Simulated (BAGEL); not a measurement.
**C2H5F (SMILES CCF): HF/6-31G(d) (density fitting with qzvpp-jkfit, spherical functions)**

Aim: the energy change on altering one bond length of C2H5F at HF/6-31G* (density fitting with qzvpp-jkfit, spherical functions), from 2 runs. 

Program for the calculation: BAGEL 1.2.2.

15 further runs of the same task are left out: 15 set aside as unsound or not needed.

**Measured values to compare with.**

NIST CCCBDB quotes, for the gas: dipole moment 1.96 D.

The runs below are set against these values where they give the same quantity.

## 1. The structure to begin with

The species is C2H5F (8 atoms), meant as a singlet with charge 0. SMILES: `CCF`. The coordinates come from a PBE0-D4/def2-TZVP relaxation.

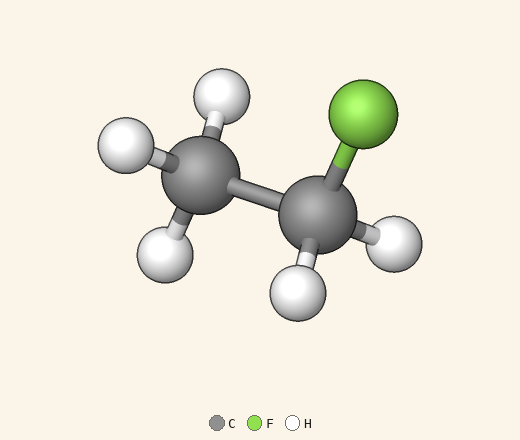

The structure, seen from a chosen angle (carbon grey, fluorine green, hydrogen white).

## 2. A single-point energy at HF/6-31G(d) (density fitting with qzvpp-jkfit, spherical functions)

input.json reads:

```json
{ "bagel" : [

{
  "title" : "molecule",
  "basis" : "6-31gs.json",
  "df_basis" : "qzvpp-jkfit",
  "angstrom" : true,
  "geometry" : [
    { "atom" : "C", "xyz" : [   -0.431700,    0.566900,   -0.264600 ] },
    { "atom" : "C", "xyz" : [    0.378400,   -0.599100,    0.230500 ] },
    { "atom" : "F", "xyz" : [    1.663300,   -0.186400,    0.546500 ] },
    { "atom" : "H", "xyz" : [   -1.443900,    0.237400,   -0.512600 ] },
    { "atom" : "H", "xyz" : [    0.018600,    0.998500,   -1.160400 ] },
    { "atom" : "H", "xyz" : [   -0.500300,    1.343000,    0.499800 ] },
    { "atom" : "H", "xyz" : [    0.464000,   -1.381500,   -0.529800 ] },
    { "atom" : "H", "xyz" : [   -0.056300,   -1.036000,    1.134800 ] }
  ]
},
{
  "title" : "hf"
},
{
  "title" : "print",
  "file" : "orbitals.molden",
  "orbitals" : true
}

]}
```

The basis set 6-31G* is read from a file made from the Basis Set Exchange's data (not shown).

The run is started by

```bash
$ BAGEL_NUM_THREADS=1 BAGEL input.json > input.out
```

The program printed:

```text
* using 1 threads per process

  ===============================================================
  ===============================================================

  *** Geometry ***

  { "atom" : "C", "xyz" : [     -0.815795,      1.071286,     -0.500022 ] },
  { "atom" : "C", "xyz" : [      0.715072,     -1.132135,      0.435582 ] },
  { "atom" : "F", "xyz" : [      3.143181,     -0.352245,      1.032735 ] },
  { "atom" : "H", "xyz" : [     -2.728576,      0.448621,     -0.968674 ] },
  { "atom" : "H", "xyz" : [      0.035149,      1.886892,     -2.192838 ] },
  { "atom" : "H", "xyz" : [     -0.945430,      2.537902,      0.944485 ] },
  { "atom" : "H", "xyz" : [      0.876833,     -2.610657,     -1.001177 ] },
  { "atom" : "H", "xyz" : [     -0.106392,     -1.957756,      2.144461 ] },

  Number of auxiliary basis functions:      317

  Since a DF basis is specified, we compute 2- and 3-index integrals:
    o Being stored without compression. Storage requirement is 0.007 GB

  Number of basis functions:       52
  Number of electrons      :       26

    * METHOD: MOLECULE                             0.09

  *** RHF ***

  === Nuclear Repulsion ===
    79.4159691191

      * DIIS with orbital gradients will be used.

  === RHF iteration (6-31gs.json) ===
      0       -177.95902153          0.02285895           0.02
      1       -178.04787543          0.01163007           0.02
      2       -178.07375008          0.00230035           0.02
      3       -178.07496382          0.00053380           0.02
      4       -178.07502716          0.00009937           0.02
      5       -178.07503116          0.00002140           0.02
      6       -178.07503139          0.00000506           0.02
      7       -178.07503140          0.00000132           0.02
      8       -178.07503140          0.00000028           0.02
      9       -178.07503140          0.00000009           0.02
     10       -178.07503140          0.00000004           0.02
     11       -178.07503140          0.00000001           0.02
    * SCF iteration converged.

    * Permanent dipole moment:
           (    0.756203,     0.171094,     0.200864) a.u.

    * METHOD: HF                                   0.26

    * METHOD: PRINT                                0.00

  ===============================================================
```

It took 0.75 s on 1 thread of Intel Xeon 6975P-C (Granite Rapids), shared host; peak memory 0.078 GiB.

## 3. The distorted shape at the same level

input.json reads:

```json
{ "bagel": [

{
  "title": "molecule",
  "basis": "6-31gs.json",
  "df_basis": "qzvpp-jkfit",
  "angstrom": true,
  "geometry": [
    { "atom": "C", "xyz": [   -0.656833,    0.351117,    0.183265 ] },
    { "atom": "C", "xyz": [    0.153267,   -0.814883,    0.678365 ] },
    { "atom": "F", "xyz": [    1.438167,   -0.402183,    0.994365 ] },
    { "atom": "H", "xyz": [   -1.669033,    0.021617,   -0.064735 ] },
    { "atom": "H", "xyz": [    0.018600,    0.998500,   -1.160400 ] },
    { "atom": "H", "xyz": [   -0.725433,    1.127217,    0.947665 ] },
    { "atom": "H", "xyz": [    0.238867,   -1.597283,   -0.081935 ] },
    { "atom": "H", "xyz": [   -0.281433,   -1.251783,    1.582665 ] }
  ]
},
{
  "title": "hf"
},
{
  "title": "print",
  "file": "orbitals.molden",
  "orbitals": true
}

]}
```

The basis set 6-31G* is read from a file made from the Basis Set Exchange's data (not shown).

The run is started by

```bash
$ BAGEL_NUM_THREADS=1 BAGEL input.json > input.out
```

The program printed:

```text
* using 1 threads per process

  ===============================================================
  ===============================================================

  *** Geometry ***

  { "atom" : "C", "xyz" : [     -1.241234,      0.663515,      0.346321 ] },
  { "atom" : "C", "xyz" : [      0.289633,     -1.539906,      1.281924 ] },
  { "atom" : "F", "xyz" : [      2.717742,     -0.760016,      1.879078 ] },
  { "atom" : "H", "xyz" : [     -3.154015,      0.040850,     -0.122331 ] },
  { "atom" : "H", "xyz" : [      0.035149,      1.886892,     -2.192838 ] },
  { "atom" : "H", "xyz" : [     -1.370870,      2.130131,      1.790827 ] },
  { "atom" : "H", "xyz" : [      0.451393,     -3.018427,     -0.154835 ] },
  { "atom" : "H", "xyz" : [     -0.531831,     -2.365527,      2.990803 ] },

  Number of auxiliary basis functions:      317

  Since a DF basis is specified, we compute 2- and 3-index integrals:
    o Being stored without compression. Storage requirement is 0.007 GB

  Number of basis functions:       52
  Number of electrons      :       26

    * METHOD: MOLECULE                             0.06

  *** RHF ***

  === Nuclear Repulsion ===
    77.8494679285

      * DIIS with orbital gradients will be used.

  === RHF iteration (6-31gs.json) ===
      0       -177.87131159          0.02263593           0.01
      1       -177.96117300          0.01168669           0.01
      2       -177.98793088          0.00234579           0.01
      3       -177.98932469          0.00055356           0.01
      4       -177.98939945          0.00013701           0.01
      5       -177.98940734          0.00003021           0.01
      6       -177.98940780          0.00000998           0.01
      7       -177.98940784          0.00000264           0.01
      8       -177.98940784          0.00000051           0.01
      9       -177.98940784          0.00000022           0.01
     10       -177.98940784          0.00000007           0.01
     11       -177.98940784          0.00000002           0.01
     12       -177.98940784          0.00000001           0.01
    * SCF iteration converged.

    * Permanent dipole moment:
           (    0.846323,     0.313081,    -0.035965) a.u.

    * METHOD: HF                                   0.18

    * METHOD: PRINT                                0.00

  ===============================================================
```

Wall time 0.56 s (1 thread of Intel Xeon 6975P-C (Granite Rapids), shared host); peak memory 0.078 GiB.

## 4. What came out

At HF/6-31G* (density fitting with qzvpp-jkfit, spherical functions):

| quantity | value |
| --- | --- |
| first shape: total energy | -178.07503 Eh |
| first shape: dipole moment | 2.04 D |
| first shape: HOMO energy | -13.35 eV |
| first shape: LUMO energy | 6.56 eV |
| first shape: HOMO–LUMO gap | 19.91 eV |
| distorted shape: total energy | -177.98941 Eh |
| distorted shape: dipole moment | 2.30 D |
| distorted shape: HOMO energy | -11.58 eV |
| distorted shape: LUMO energy | 4.10 eV |
| distorted shape: HOMO–LUMO gap | 15.68 eV |
| energy change with the C1–H5 bond stretched from 1.092 to 1.637 Å | 2.330 eV |

With the C1–H5 bond stretched from 1.092 to 1.637 Å the energy rises by 2.33 eV (54 kcal/mol). The first shape isn't relaxed at this level, so the change isn't measured from a minimum. The measured dipole moment is 1.96 D (NIST CCCBDB); the computed value is 0.08 D (4 %) too high.
